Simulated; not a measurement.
# NiO2: further runs on the relaxed cell, part 3 of 4

The task, for NiO2: compute bands, density of states and charges and see how the gap depends on the functional.

DFT PBE+D3(BJ), scalar-relativistic, plane waves, PAW. Earlier steps stand in the parts before. Steps at another level of theory say so in their titles or inputs.

### Step 6. Levels beside the edges (r2SCAN)

Input file input.yaml:

```yaml
crystal:
  lattice:
    - [2.813874286, 0.0, 0.0]
    - [-1.406937143, 2.4368866148, 0.0]
    - [0.0, 0.0, 4.432020769]
  atoms:
    - { symbol: Ni, position: [0.0, 0.0, 0.5], spin: 2.0 }
    - { symbol: O, position: [0.6666666667, 0.3333333333, 0.7124635357] }
    - { symbol: O, position: [0.3333333333, 0.6666666667, 0.2875364643] }
basis:
  ecutwfc: 500
kpoints:
  mp_grid: { grid: [12, 12, 6] }
hamiltonian:
  xc: r2scan
scf:
  occupations: { method: gaussian, width: 0.02 }
output:
  forces: false
  stress: false
  eigenvalues: true
  populations: true
  eigenstates:
    kpoints:
      - [-0.104167, 0.145833, 0.473958]
      - [-0.09521016, 0.14135458, 0.473958]
      - [-0.11312384, 0.15031142, 0.473958]
      - [-0.104167, 0.153589851, 0.473958]
      - [-0.104167, 0.138076149, 0.473958]
      - [-0.104167, 0.145833, 0.48806556]
      - [-0.104167, 0.145833, 0.45985044]
      - [-0.097833558, 0.148151201, 0.473958]
      - [-0.110500442, 0.143514799, 0.473958]
      - [-0.097833558, 0.142666279, 0.483933552]
      - [-0.110500442, 0.148999721, 0.463982448]
      - [-0.104167, 0.151317922, 0.483933552]
      - [-0.104167, 0.140348078, 0.463982448]
      - [-0.098995766, 0.147725803, 0.482103004]
      - [-0.109338234, 0.143940197, 0.465812996]
      - [0.0, 0.286458, -0.309896]
      - [0.00895684, 0.28197958, -0.309896]
      - [-0.00895684, 0.29093642, -0.309896]
      - [0.0, 0.294214851, -0.309896]
      - [0.0, 0.278701149, -0.309896]
      - [0.0, 0.286458, -0.29578844]
      - [0.0, 0.286458, -0.32400356]
      - [0.006333442, 0.288776201, -0.309896]
      - [-0.006333442, 0.284139799, -0.309896]
      - [0.006333442, 0.283291279, -0.299920448]
      - [-0.006333442, 0.289624721, -0.319871552]
      - [0.0, 0.291942922, -0.299920448]
      - [0.0, 0.280973078, -0.319871552]
      - [0.005171234, 0.288350803, -0.301750996]
      - [-0.005171234, 0.284565197, -0.318041004]
    e_range: [-2.753854, 2.753854]
magnetization:
  spin_polarized: true
checkpoint:
  read: start.run
  write: ck
  compress: false
  write_wavefunctions: false
  write_every: 100000
```

The run is started by

```bash
dft run input.yaml --threads 1 --pin off --max-ram 2560MiB --backend cpu --events-out ev --progress --plain --runs-dir out
```

Standard output, shortened:

```text
[...]
WARN: the starting moments were not kept: the SCF closed with an absolute magnetisation of 3.9e-6 μB, where they sum to 2 μB in size (1 site). That is at most 0.1 of that sum. Measured as dr2_m measures the in/out step, that magnetisation stands 9.4e-12 eV from none, at or under the [...]
this state was not tested for a lower state beside it, because the mixer in use, unlike msr1, does not test its closes by its own steps (another_mixer; see scf.mixing.algorithm and scf.lower_state_search)
NSCF: frozen V_eff on 30 k-points
[...]
Free energy (F): -6979.885312 eV
[...]
E sigma→0 (E₀):  -6979.885312 eV
Fermi energy:    7.850941 eV
[...]
--- Band table (eV; the first three rows and the last of 200) ---
  k-point 0 ↑: bands = ["-100.6389", "-59.5910", "-59.5910", "-59.3310", "-13.2338", "-10.7502", "1.3151", "1.8032", "1.8032", "4.8892", "4.8892", "6.2877", "6.2877", "6.6410", "6.8235", "9.7738", "9.7738", "15.8063", "19.2355", "24.1073"]
[...]
--- Löwdin populations: 3 sites ---
  site symbol       q [e]    m [muB]
     0     Ni     16.6653     0.0000
     1      O      6.6093    -0.0000
     2      O      6.6093    -0.0000
  spilling = 0.003870 (of n_electrons = 30.000000)
```

It took 27 s on 1 thread of Intel Xeon at 2.50GHz (Skylake/Cascade Lake), shared host; peak memory 0.48 GiB.

The search puts the valence top at k = (-0.104, 0.146, 0.474) and the conduction bottom at (0.000, 0.286, -0.310), 1.25 eV apart.

Effective masses from the curvature, by central differences over 0.02 1/Å, in electron masses along Cartesian directions (n/a: flat, of the wrong sign, or not an extremum):

```
 carrier   band     x     y      z  [110]  [101]  [011]  [111]
    hole  15 up  2.50  2.57  10.91    n/a   5.35   4.02    n/a
    hole  15 dn  2.50  2.57  10.91    n/a   5.35   4.02    n/a
electron  16 up  1.14  0.56   1.18   0.75   1.16   0.77   0.87
electron  16 dn  1.14  0.56   1.18   0.75   1.16   0.77   0.87
```

### Step 7. Level of theory: PBE+U+D3(BJ)

Input file input.yaml:

```yaml
crystal:
  lattice:
    - [2.813874286, 0.0, 0.0]
    - [-1.406937143, 2.4368866148, 0.0]
    - [0.0, 0.0, 4.432020769]
  atoms:
    - { symbol: Ni, position: [0.0, 0.0, 0.5], spin: 2.0 }
    - { symbol: O, position: [0.6666666667, 0.3333333333, 0.7124635357] }
    - { symbol: O, position: [0.3333333333, 0.6666666667, 0.2875364643] }
basis:
  ecutwfc: 420
kpoints:
  mp_grid: { grid: [12, 12, 6] }
  band_path:
    path:
      - [[0.0, 0.0, 0.0], [0.5, 0.0, 0.0], [0.33333333, 0.33333333, 0.0], [0.0, 0.0, 0.0], [0.0, 0.0, 0.5], [0.5, 0.0, 0.5], [0.33333333, 0.33333333, 0.5], [0.0, 0.0, 0.5]]
      - [[0.5, 0.0, 0.5], [0.5, 0.0, 0.0]]
      - [[0.33333333, 0.33333333, 0.5], [0.33333333, 0.33333333, 0.0]]
    npoints: 14
hamiltonian:
  xc: pbe
  dispersion: d3bj
  hubbard: { sites: [{ species: Ni, l: d, u_eff: 6.2 }] }
scf:
  occupations: { method: gaussian, width: 0.02 }
  n_extra_bands: 7
output:
  forces: true
  stress: true
  eigenvalues: true
  populations: true
  dos: { projected: true, de: 0.02, nscf_kmesh: { grid: [18, 18, 9] } }
  bader: true
  write_density: true
  write_potential: true
  elf: true
  volumetric_format: npy
magnetization:
  spin_polarized: true
```

The run is started by

```bash
dft run input.yaml --threads 1 --pin off --max-ram 2560MiB --backend cpu --events-out ev --progress --plain --runs-dir out
```

Standard output:

```text
Warning: RAYON_NUM_THREADS=1 ignored (pool sized by the plan → 1); use --threads N
Ni: projections on atomic orbitals take those of the free atom [Ne] 3s2 3p6 3d8 4s2, of charge +0.00 (hamiltonian.pseudopotentials.projection_atoms); the dataset's partial waves leave at most 1.6e-6 of an orbital's norm unspanned inside its sphere
O: projections on atomic orbitals take those of the free atom [He] 2s2 2p4, of charge +0.00 (hamiltonian.pseudopotentials.projection_atoms); the dataset's partial waves leave at most 1.9e-8 of an orbital's norm unspanned inside its sphere
scf.n_extra_bands = 7 over 15 filled bands (N_el = 30.0): the run solves 22 bands
[... 9 set-up lines as earlier in the session ...]
Crystal: 3 atoms, lattice volume = 30.391 Å³
Basis set: ecut = 420 eV, 603 PW (Γ), exchange–correlation on 40×40×60 points (8 copies of the dense FFT grid, shifted against one another)
Bands: 22, of which v1, the nominal top of the filled ones, is band 15 counted from 1 (14 counted from 0)
[... 2 set-up lines as earlier in the session ...]
Magnetic group: BNS 164.85 (UNI 1315), of the structure as read, at distance tolerance 3.1e-5 Å
k-points: 100 of 864
[... 6 set-up lines as earlier in the session ...]
Starting moments: Σ|m| = 2 μB on 1 of 3 sites
[... 2 set-up lines as earlier in the session ...]
SCF iter   1: F=—  HF=-6972.493741 eV  |F-HF|=—  |Δ(HF+E_count)|=         —  Δρ=3.34e-1 (↑9.51e-2 ↓3.34e-1)  dr2=4.20e1  dr2_m=5.32e0  M=0.226 μB ∫|m|=0.398 μB  β_m=0.30  ethr=3.10e-3  ⟨swp⟩=5.2  Hψ=19104  notcnv=0
preconditioner: auto → none  [metal: Δε(μ)=0.001 eV  Ē_g=18.608 eV  σ=0.020 eV  W_gap=0.04  n_scr=8 (ndim 8)  ℏωp=31.6 eV  f_vac=0.104  D(μ)=2.36/eV (n_scr^D=22)  sad-step TF]
SCF iter   2: F=—  HF=-6967.902132 eV  |F-HF|=—  |Δ(HF+E_count)|=    4.59e0  Δρ=1.10e-1 (↑1.10e-1 ↓7.09e-2)  dr2=1.53e0  dr2_m=1.34e0  M=0.202 μB ∫|m|=1.028 μB  β_m=0.30  ethr=3.10e-3  ⟨swp⟩=3.7  Hψ=11603  notcnv=0  defer=392
SCF iter   3: F=—  HF=-6968.035371 eV  |F-HF|=—  |Δ(HF+E_count)|=   1.33e-1  Δρ=7.43e-2 (↑7.43e-2 ↓6.48e-2)  dr2=3.88e-1  dr2_m=1.01e0  M=0.000 μB ∫|m|=1.013 μB  β_m=0.30  ethr=3.10e-3  ⟨swp⟩=3.0  Hψ=9194  notcnv=0  defer=407
SCF iter   4: F=—  HF=-6968.397764 eV  |F-HF|=—  |Δ(HF+E_count)|=   3.62e-1  Δρ=4.81e-2 (↑4.81e-2 ↓4.16e-2)  dr2=5.47e-2  dr2_m=5.14e-1  M=0.000 μB ∫|m|=1.004 μB  β_m=0.30  ethr=1.29e-3  ⟨swp⟩=3.0  Hψ=9251  notcnv=0  defer=413
SCF iter   5: F=—  HF=-6968.687797 eV  |F-HF|=—  |Δ(HF+E_count)|=   2.90e-1  Δρ=4.13e-2 (↑4.13e-2 ↓2.53e-2)  dr2=1.27e-1  dr2_m=2.76e-1  M=0.000 μB ∫|m|=0.987 μB  β_m=0.30  ethr=1.82e-4  ⟨swp⟩=2.8  Hψ=7693  notcnv=0  defer=432
SCF iter   6: F=—  HF=-6968.836956 eV  |F-HF|=—  |Δ(HF+E_count)|=   1.49e-1  Δρ=3.04e-2 (↑1.68e-2 ↓3.04e-2)  dr2=9.77e-2  dr2_m=1.37e-1  M=0.000 μB ∫|m|=0.980 μB  β_m=0.30  ethr=1.82e-4  ⟨swp⟩=3.2  Hψ=8486  notcnv=0  defer=434
Mixer restart at iter 6: flushing history
spin-set hold released at iteration 6 (site moments contracting): the magnetisation degrees of freedom join the quasi-Newton model from the next iteration; the mixer history was flushed
SCF iter   7: F=—  HF=-6968.924894 eV  |F-HF|=—  |Δ(HF+E_count)|=   8.79e-2  Δρ=3.43e-2 (↑3.43e-2 ↓1.27e-2)  dr2=3.39e-1  dr2_m=8.63e-2  M=0.000 μB ∫|m|=0.956 μB  β_m=0.32  ethr=1.82e-4  ⟨swp⟩=3.2  Hψ=8930  notcnv=0  defer=444
SCF iter   8: F=—  HF=-6968.955231 eV  |F-HF|=—  |Δ(HF+E_count)|=   3.03e-2  Δρ=2.76e-2 (↑1.11e-2 ↓2.76e-2)  dr2=2.53e-1  dr2_m=4.38e-2  M=0.000 μB ∫|m|=0.958 μB  β_m=0.13  ethr=1.82e-4  ⟨swp⟩=3.0  Hψ=8866  notcnv=0  defer=444
SCF iter   9: F=—  HF=-6968.954154 eV  |F-HF|=—  |Δ(HF+E_count)|=   1.08e-3  Δρ=8.28e-3 (↑7.30e-3 ↓8.28e-3)  dr2=2.50e-4  dr2_m=1.67e-2  M=0.000 μB ∫|m|=0.941 μB  β_m=0.39  ethr=1.82e-4  ⟨swp⟩=2.5  Hψ=7629  notcnv=0  defer=446
[... 18 lines left out ...]
SCF 1 converged in 25 iterations: F = -6968.974078 eV  dr2 = 1.10e-9
Symmetry: 1 space group operations
k-points: 436 of 864 (time reversal used)
[... 1 line left out ...]
preconditioner: auto → none  [metal: Δε(μ)=0.002 eV  Ē_g=18.614 eV  σ=0.020 eV  W_gap=0.06  n_scr=8 (ndim 8)  ℏωp=31.6 eV  f_vac=0.104  D(μ)=2.37/eV (n_scr^D=22)  sad-step TF]
[... 12 lines left out ...]
SCF iter  13: F=—  HF=-6968.969907 eV  |F-HF|=—  |Δ(HF+E_count)|=   7.27e-4  Δρ=1.45e-3 (↑1.45e-3 ↓1.34e-3)  dr2=2.56e-5  dr2_m=5.32e-4  M=0.000 μB ∫|m|=0.843 μB  β_m=0.20  ethr=4.54e-7  ⟨swp⟩=2.3  Hψ=26928  notcnv=0  defer=1905
SCF iter  14: F=—  HF=-6968.970763 eV  |F-HF|=—  |Δ(HF+E_count)|=   8.56e-4  Δρ=1.10e-3 (↑9.15e-4 ↓1.10e-3)  dr2=2.98e-5  dr2_m=2.72e-4  M=0.000 μB ∫|m|=0.794 μB  β_m=0.21  ethr=8.54e-8  ⟨swp⟩=2.1  Hψ=32716  notcnv=0  defer=1905
SCF iter  15: F=—  HF=-6968.971808 eV  |F-HF|=—  |Δ(HF+E_count)|=   1.04e-3  Δρ=9.17e-4 (↑6.47e-4 ↓9.17e-4)  dr2=1.04e-4  dr2_m=1.38e-4  M=0.000 μB ∫|m|=0.719 μB  β_m=0.57  ethr=8.54e-8  ⟨swp⟩=3.0  Hψ=36172  notcnv=0  defer=1905
SCF iter  16: F=—  HF=-6968.973193 eV  |F-HF|=—  |Δ(HF+E_count)|=   1.39e-3  Δρ=5.85e-4 (↑5.85e-4 ↓1.79e-4)  dr2=5.50e-5  dr2_m=3.52e-5  M=0.000 μB ∫|m|=0.552 μB  β_m=0.69  ethr=8.54e-8  ⟨swp⟩=3.0  Hψ=43217  notcnv=0  defer=1905
SCF iter  17: F=—  HF=-6968.973638 eV  |F-HF|=—  |Δ(HF+E_count)|=   4.45e-4  Δρ=3.53e-4 (↑3.53e-4 ↓1.32e-4)  dr2=2.03e-5  dr2_m=1.35e-5  M=0.000 μB ∫|m|=0.448 μB  β_m=0.76  ethr=8.54e-8  ⟨swp⟩=2.3  Hψ=40930  notcnv=0  defer=1899
SCF iter  18: F=—  HF=-6968.973939 eV  |F-HF|=—  |Δ(HF+E_count)|=   3.01e-4  Δρ=1.14e-4 (↑1.10e-4 ↓1.14e-4)  dr2=1.92e-6  dr2_m=2.61e-6  M=0.000 μB ∫|m|=0.310 μB  β_m=0.92  ethr=6.78e-8  ⟨swp⟩=3.1  Hψ=43093  notcnv=0  defer=1899
SCF iter  19: F=—  HF=-6968.974031 eV  |F-HF|=—  |Δ(HF+E_count)|=   9.17e-5  Δρ=7.40e-5 (↑6.17e-5 ↓7.40e-5)  dr2=3.20e-6  dr2_m=5.92e-7  M=0.000 μB ∫|m|=0.212 μB  β_m=0.96  ethr=6.39e-9  ⟨swp⟩=4.2  Hψ=52649  notcnv=0  defer=1899
SCF iter  20: F=—  HF=-6968.974055 eV  |F-HF|=—  |Δ(HF+E_count)|=   2.40e-5  Δρ=2.28e-4 (↑2.28e-4 ↓1.89e-4)  dr2=5.67e-5  dr2_m=2.42e-7  M=0.000 μB ∫|m|=0.176 μB  β_m=0.57  ethr=6.39e-9  ⟨swp⟩=3.1  Hψ=38367  notcnv=0  defer=1899  recentre
SCF iter  21: F=—  HF=-6968.974060 eV  |F-HF|=—  |Δ(HF+E_count)|=   5.02e-6  Δρ=4.98e-5 (↑4.73e-5 ↓4.98e-5)  dr2=8.44e-7  dr2_m=2.33e-7  M=0.000 μB ∫|m|=0.144 μB  β_m=0.72  ethr=6.39e-9  ⟨swp⟩=3.1  Hψ=37692  notcnv=0  defer=1899
SCF iter  22: F=—  HF=-6968.974070 eV  |F-HF|=—  |Δ(HF+E_count)|=   9.82e-6  Δρ=4.08e-5 (↑2.25e-5 ↓4.08e-5)  dr2=2.90e-7  dr2_m=1.18e-7  M=0.000 μB ∫|m|=0.102 μB  β_m=0.86  ethr=2.81e-9  ⟨swp⟩=3.0  Hψ=42000  notcnv=0  defer=1899
an SCF from ferromagnetic starting moments (2.00, 0.00, 0.00 Bohr magnetons, atom by atom) was given up at its iteration 22, 0.01 meV above the state that the run had reached, since its moments had collapsed: that state stands; the SCF set out from the atoms and, under a Hubbard term, can stand on another filling of the shells than the run's state, so that by this SCF it is not known whether that order lies lower
NSCF: frozen V_eff on 129 k-points
NSCF: frozen V_eff on 293 k-points
SCF converged after 25 iterations
Magnetization: 0.0000 μB (15.0000 up, 15.0000 down)
Absolute magnetization: 0.0004 μB (∫|ρ↑−ρ↓|, with the PAW one-centre terms)
Spin contamination: 0.0000 ħ² per cell (⟨S²⟩ above its minimum at these occupations)
Per-site moments (μB) at R_I (Å): [(-0.00017218273414508993, 0.7745765180510454), (7.969157341348272e-5, 0.7745765180510454), (7.969157341357432e-5, 0.7745765180510454)]
Free energy (F): -6968.974078 eV
Harris-Foulkes:  -6968.974078 eV  (|F-HF|=6.60e-10)
Internal energy: -6968.974078 eV  (E = F + TS)
E sigma→0 (E₀):  -6968.974078 eV
Fermi energy:    7.980925 eV
--- Per-component energies (eV) ---
  E_band       = -503.367267
  E_kinetic    = 623.986498
  E_local      = -5813.125641  (includes V_loc(G=0)·N_el)
  E_nonlocal   = 723.929858
  E_hartree    = 2427.264822
  E_xc         = -230.886266
  E_vxc        = -295.697232  (∫ρ·V_xc dr)
  E_hubbard    = 3.169583  (on-site DFT+U / exact-exchange correction)
  E_vhub       = -19.064202  (the Hubbard potential's part of the band-sum identity)
  E_paw        = -1935.528188  (= ΣΔE_a)
  E_vpaw       = -577.930182  (= ΣTr[D̂ρ^β])
  E_aug_tail   = 0.004785  (compensation charges beyond the density's cutoff)
  E_ewald      = -2767.309861
  E_disp       = -0.479668  (pairwise vdW)
  E_smearing   = -0.000000  (= −TS)
  E_closure    = 0.000000  (closes the sum)
  Σ components = -6968.974078   (vs F -6968.974078, Δ=0.00e0)
--- Forces (eV/Å), atoms counted from 1 ---
  atom   1  Ni     0.00000000     0.00000000     0.00000000
  atom   2  O      0.00000000     0.00000000     0.18920951
  atom   3  O     -0.00000000    -0.00000000    -0.18920951
  max |Σ_I F_I| component: 0.00e0 eV/Å
--- Stress (GPa, compression-positive) ---
        0.429236       0.000000       0.000000
       -0.000000       0.429236       0.000000
        0.000000       0.000000       1.958801
  P = ⅓ Tr σ = 0.9391 GPa (9.391 kbar)
--- Band table (eV; the first three rows and the last of 200) ---
  k-point 0 ↑: bands = ["-96.1250", "-56.5789", "-56.5789", "-56.2653", "-11.8581", "-9.3342", "0.6798", "1.5908", "1.5908", "3.5348", "3.5348", "5.8510", "6.6758", "6.6758", "7.1947", "9.8781", "9.8781", "15.5446", "18.8894", "23.5124", "27.4596", "27.4596"]
  k-point 1 ↑: bands = ["-96.1250", "-56.5789", "-56.5789", "-56.2653", "-11.8204", "-9.4028", "0.8158", "1.5941", "1.5941", "3.5337", "3.5337", "5.8216", "6.6606", "6.6606", "7.0028", "9.8946", "9.8946", "15.8991", "18.8303", "23.3188", "27.4598", "27.4598"]
  k-point 2 ↑: bands = ["-96.1250", "-56.5789", "-56.5789", "-56.2653", "-11.7391", "-9.5441", "1.1089", "1.6008", "1.6008", "3.5314", "3.5314", "5.7247", "6.6304", "6.6304", "6.6508", "9.9279", "9.9279", "16.7742", "18.5223", "22.9703", "27.4699", "27.4699"]
  k-point 99 ↓: bands = ["-96.1201", "-56.6129", "-56.6129", "-56.2577", "-9.8002", "-9.8002", "1.0598", "1.0598", "2.6862", "3.3807", "4.0036", "4.0036", "4.7692", "5.5507", "5.5507", "9.3972", "9.3972", "21.3509", "22.5016", "23.6873", "23.6873", "24.1781"]
Occupation matrices written to <dir>
--- Löwdin populations: 3 sites ---
  site symbol       q [e]    m [muB]
     0     Ni     16.7658    -0.0002
     1      O      6.5617     0.0001
     2      O      6.5617     0.0001
  spilling = 0.003695 (of n_electrons = 30.000000)
--- Bader charges: 3 sites ---
  site symbol  charge [e]  shift [e]    m [muB]
     0     Ni      1.4076     0.0168    -0.0002
     1      O     -0.7038     0.0084     0.0001
     2      O     -0.7038     0.0084     0.0001
  estimated error of the sums over rays = 2.3e-4 e
```

It took 5.7 min on 1 thread of Intel Xeon at 2.50GHz (Skylake/Cascade Lake), shared host; peak memory 0.89 GiB.

Site by site:

```
atom  Löwdin electrons  Bader charge (e)  Bader volume (Å³)
 Ni1             16.77             +1.41                7.2
  O2              6.56             -0.70               11.6
  O3              6.56             -0.70               11.6
```

bands.tsv at the labelled points (eV, zero at the valence-band top; the bands nearest the gap):

| point | band 14 up | band 14 dn | band 15 up | band 15 dn | band 16 up | band 16 dn | band 17 up | band 17 dn |
| --- | --- | --- | --- | --- | --- | --- | --- | --- |
| Γ | -0.67 | -0.67 | -0.16 | -0.16 | 2.53 | 2.53 | 2.53 | 2.53 |
| M | -1.82 | -1.82 | -1.78 | -1.78 | 1.85 | 1.85 | 2.52 | 2.52 |
| K | -1.53 | -1.53 | -1.53 | -1.53 | 1.66 | 1.66 | 1.66 | 1.66 |
| Γ | -0.67 | -0.67 | -0.16 | -0.16 | 2.53 | 2.53 | 2.53 | 2.53 |
| A | -0.73 | -0.73 | -0.73 | -0.73 | 2.59 | 2.59 | 2.59 | 2.59 |
| L | -2.09 | -2.09 | -1.03 | -1.03 | 1.89 | 1.89 | 2.39 | 2.39 |
| H | -1.80 | -1.80 | -1.80 | -1.80 | 2.05 | 2.05 | 2.05 | 2.05 |
| A | -0.73 | -0.73 | -0.73 | -0.73 | 2.59 | 2.59 | 2.59 | 2.59 |
| L | -2.09 | -2.09 | -1.03 | -1.03 | 1.89 | 1.89 | 2.39 | 2.39 |
| M | -1.82 | -1.82 | -1.78 | -1.78 | 1.85 | 1.85 | 2.52 | 2.52 |
| H | -1.80 | -1.80 | -1.80 | -1.80 | 2.05 | 2.05 | 2.05 | 2.05 |
| K | -1.53 | -1.53 | -1.53 | -1.53 | 1.66 | 1.66 | 1.66 | 1.66 |

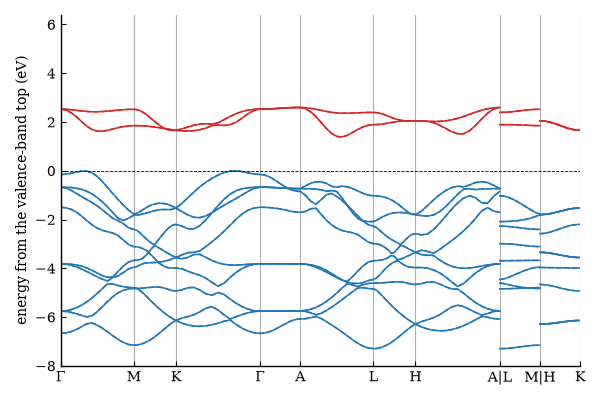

Bands along the path; filled bands blue, empty bands red. Spin down is dashed. Deeper bands lie below the window drawn.

States per cell in windows of 1 eV, from dos.tsv and pdos.tsv (zero at the valence-band top):

```
from  to  total  Ni 3d  O 2p
  -7  -6   1.84   1.14  0.64
  -6  -5   2.26   1.48  0.72
  -5  -4   3.67   2.31  1.26
  -4  -3   2.70   1.53  1.07
  -3  -2   2.07   0.66  1.27
  -2  -1   3.39   0.72  2.56
  -1   0   1.83   0.16  1.65
   0   1   0.02   0.00  0.02
   1   2   1.97   0.87  1.03
   2   3   2.03   0.81  1.19
   3   4   0.00   0.00  0.00
   4   5   0.00   0.00  0.00
   5   6   0.00   0.00  0.00
   6   7   0.00   0.00  0.00
```

A further 12 or so states lie below the table's range.

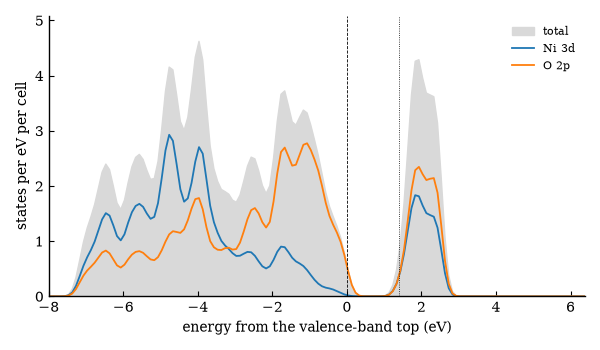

Total and projected density of states, smoothed over about 0.40 eV. The dotted line marks the lowest empty level found on the path.

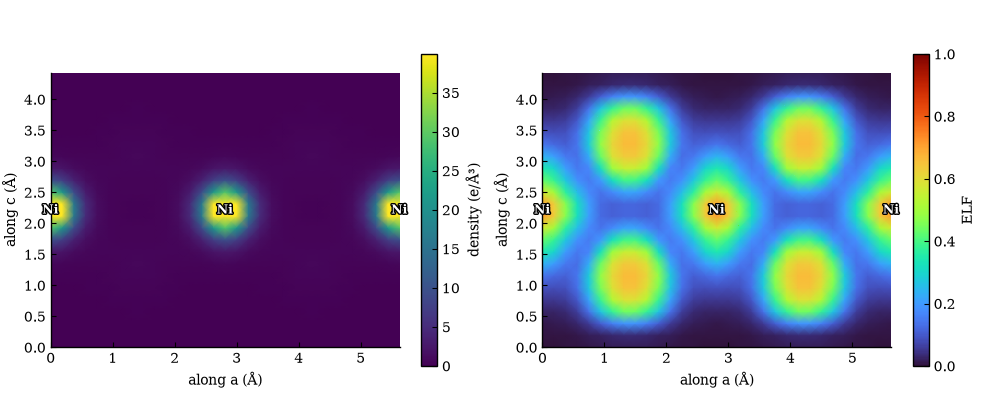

Density (left) and ELF (right) in a lattice plane of the grid's cell (edges 2.81 and 4.43 Å, at 0.000 of the third edge), which holds Ni. Only atoms in the plane are labelled; the density scale stops at 39.97 e/Å³. Both are smooth fields of the valence electrons: close to the nuclei they are not physical.

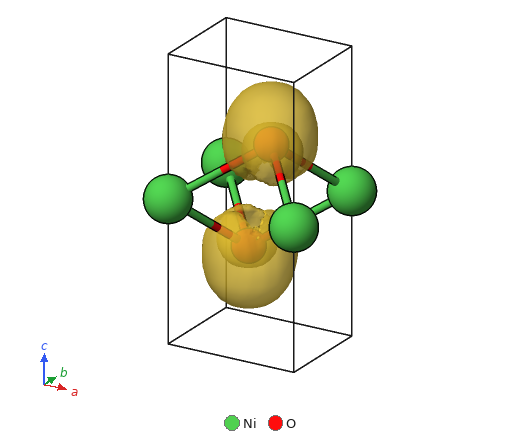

Surface of ELF = 0.77, drawn in one cell.

Outside the cores ELF peaks at 0.89 beside O, off the lines to its neighbours, 0.7 Å from O; 0.83 on the O–Ni line, 0.7 Å from O.

(Part 3 of 4 ends here.)
